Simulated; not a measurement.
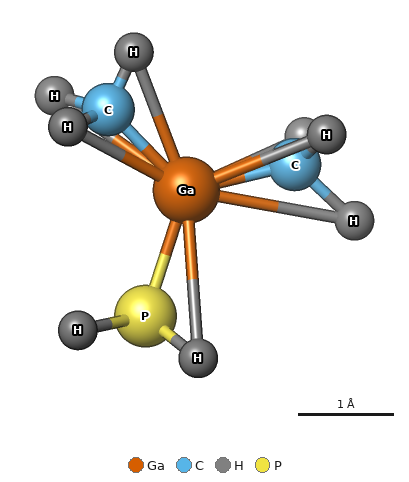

Figure 1. The structure as given in the input (ball-and-stick view, seen at a tilt). Sticks mark near contacts. Bond lengths as drawn: C–Ga 1.19 Å, C–H 0.67 to 0.87 Å, Ga–H 1.57 to 1.85 Å, Ga–P 1.40 Å and H–P 0.94 to 1.07 Å.

## Single-point calculation, with input and output: C₂H₈GaP

System: C₂H₈GaP (GaMe2(PH2)).
Method: RKS r2SCAN50/def2-SVPD.

Some settings of this run were made unusual or wrong on purpose. The geometry was changed on purpose from one at this level: PBE0-D4/def2-SVP.

## Output
```
Functional definition: r2SCAN50
  name "r2SCAN50"
  cite "Bursch, Neugebauer, Ehlert & Grimme, J. Chem. Phys. 156, 134105 (2022) doi:10.1063/5.0086040"
  cite "Furness, Kaplan, Ning, Perdew & Sun, J. Phys. Chem. Lett. 11, 8208 (2020) doi:10.1021/acs.jpclett.0c02405"
  cite "Furness, Kaplan, Ning, Perdew & Sun, J. Phys. Chem. Lett. 11, 9248 (2020) doi:10.1021/acs.jpclett.0c03077"
  parent r2scan
  parameter a = 0.5
  parameter k0 = 0.174
  parameter k1 = 0.065
  parameter a1 = 4.9479
  exchange = (1 - a)*r2scan_x(k0 = k0, k1 = k1, a1 = a1) + a*exact_x
  correlation = r2scan_c
these checks for a lower state are left out or cut short: starts
1657 factors; their error is unknown
mean field evaluation 1: about -63742.4793 eV, gradient 9.6e1 eV
mean field evaluation 2: about -63739.1293 eV, gradient 9.0e1 eV
mean field evaluation 4: about -63759.0988 eV, gradient 7.2e0 eV
mean field evaluation 8: about -63759.1968 eV, gradient 1.1e-1 eV
mean field evaluation 16: about -63759.8206 eV, gradient 7.9e-4 eV
mean field -63759.82063191 eV, -2343.1301902640 hartree, gradient 4.1e-5 eV, S^2 0.000000; 0 other end points of the search recorded, 0 dependent functions left out
reference -63759.82064493 eV, -2343.1301907424 hartree; 33, 33 occupied and 133, 133 virtual orbitals, 1657 factors
Total energy: -63759.82064493 eV, -2343.1301907424 hartree
Checks for a lower state left out: starts
```

The run was set up as follows.

## Input
```yaml
crystal:
  periodic: [false, false, false]
  atoms:
    - {symbol: Ga, position_ang: [-0.047943, -0.059431, 0.074523]}
    - {symbol: C, position_ang: [1.139500, 0.006785, 0.136053]}
    - {symbol: H, position_ang: [1.416885, -0.534290, -0.263628]}
    - {symbol: H, position_ang: [1.559581, -0.129605, 0.737402]}
    - {symbol: H, position_ang: [1.372042, 0.596363, -0.075520]}
    - {symbol: C, position_ang: [-0.710834, 0.910404, -0.095956]}
    - {symbol: H, position_ang: [-0.635485, 1.210798, -0.771628]}
    - {symbol: H, position_ang: [-0.696931, 1.343292, 0.456850]}
    - {symbol: H, position_ang: [-1.582715, 0.907209, -0.129474]}
    - {symbol: P, position_ang: [-0.655641, -1.278314, 0.379868]}
    - {symbol: H, position_ang: [-1.245984, -1.402615, -0.339754]}
    - {symbol: H, position_ang: [-0.112962, -2.034353, -0.147177]}
basis:
  gaussian: {orbitals: def2-SVPD, point_charges: [{charge: 2.00, position_ang: [6.148, 0.780, 0.203]}]}
hamiltonian: {xc: {name: r2SCAN50}}
scf: {omitted_lower_state_checks: [starts]}
```

Launch command:
```bash
dft run in.yaml --threads 4 --pin off --events-out ev --progress --plain --max-ram 3916MiB
```

## Outcome

| quantity | value |
| --- | --- |
| outcome | converged |
| total energy | −63759.8206 eV |
| SCF solution under orbital rotations | stable |
| hardware | 4 threads of Arm Neoverse V2, 23 GiB of memory available, shared host |
| wall time | 6.5 s (CPU time 23 s) |
| peak memory | 0.42 GiB |

The input was spoiled on purpose: squeeze. The run converged all the same; its numbers are those of the faulty input and shouldn't be used.
